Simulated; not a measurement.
# Single-point calculation of CH2B2

CH2B2, computed with RKS r2SCAN-D4/def2-TZVPP.

The geometry comes from this level: PBE0-D4/def2-TZVP.

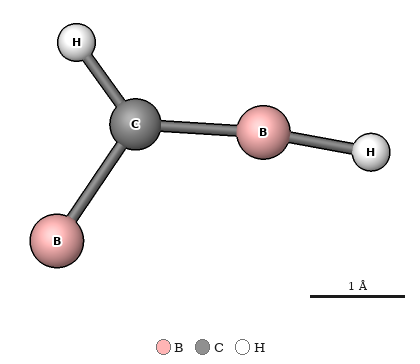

*The structure as given in the input (ball-and-stick view, seen on its broad side).*

Bond lengths as drawn: B–C 1.37 to 1.52 Å, B–H 1.17 Å and C–H 1.09 Å.

**The input**
```yaml
crystal:
  periodic: [false, false, false]
  atoms:
    - {symbol: B, position_ang: [-0.536338, 1.221867, -0.769674]}
    - {symbol: C, position_ang: [-0.393428, 0.353596, 0.286277]}
    - {symbol: B, position_ang: [0.536720, -0.840358, 0.171745]}
    - {symbol: H, position_ang: [-0.566202, 1.881723, -1.740317]}
    - {symbol: H, position_ang: [-0.870006, 0.378608, 1.264792]}
basis:
  gaussian: {orbitals: def2-TZVPP}
hamiltonian: {xc: r2scan, dispersion: d4}
```

Hardware: 2 threads of Arm Neoverse V1, 23 GiB of memory available, shared host.

Command:
```bash
dft run in.yaml --threads 2 --pin off --events-out ev --progress --plain --max-ram 4352MiB
```

**Log**
```
Functional definition: r2SCAN
  name "r2SCAN"
  cite "Furness, Kaplan, Ning, Perdew & Sun, J. Phys. Chem. Lett. 11, 8208 (2020) doi:10.1021/acs.jpclett.0c02405"
  cite "Furness, Kaplan, Ning, Perdew & Sun, J. Phys. Chem. Lett. 11, 9248 (2020) doi:10.1021/acs.jpclett.0c03077"
  parent r2scan
  parameter k0 = 0.174
  parameter k1 = 0.065
  parameter a1 = 4.9479
  exchange = r2scan_x(k0 = k0, k1 = k1, a1 = a1)
  correlation = r2scan_c
636 factors; their error is unknown
mean field evaluation 1: about -2407.8722 eV, gradient 6.0e1 eV
mean field evaluation 2: about -2387.4828 eV, gradient 9.4e1 eV
mean field evaluation 4: about -2414.6193 eV, gradient 2.1e1 eV
mean field evaluation 8: about -2416.3167 eV, gradient 3.2e-2 eV
mean field evaluation 16: about -2416.3122 eV, gradient 1.1e-4 eV
mean field -2416.31218905 eV, -88.7978351124 hartree, gradient 1.6e-5 eV, S^2 0.000000; 0 other end points of the search recorded, 0 dependent functions left out
reference -2416.31220091 eV, -88.7978355482 hartree; 9, 9 occupied and 112, 112 virtual orbitals, 636 factors
Total energy: -2416.32973718 eV, -88.7984799942 hartree
```

**Results in brief**

```csv
quantity,value
outcome,converged
total energy,−2416.3297 eV
mean-field energy,−2416.3122 eV
dispersion energy,−0.0175 eV
SCF solution under orbital rotations,stable
wall time,1.9 s (CPU time 2.9 s)
peak memory,0.12 GiB
```
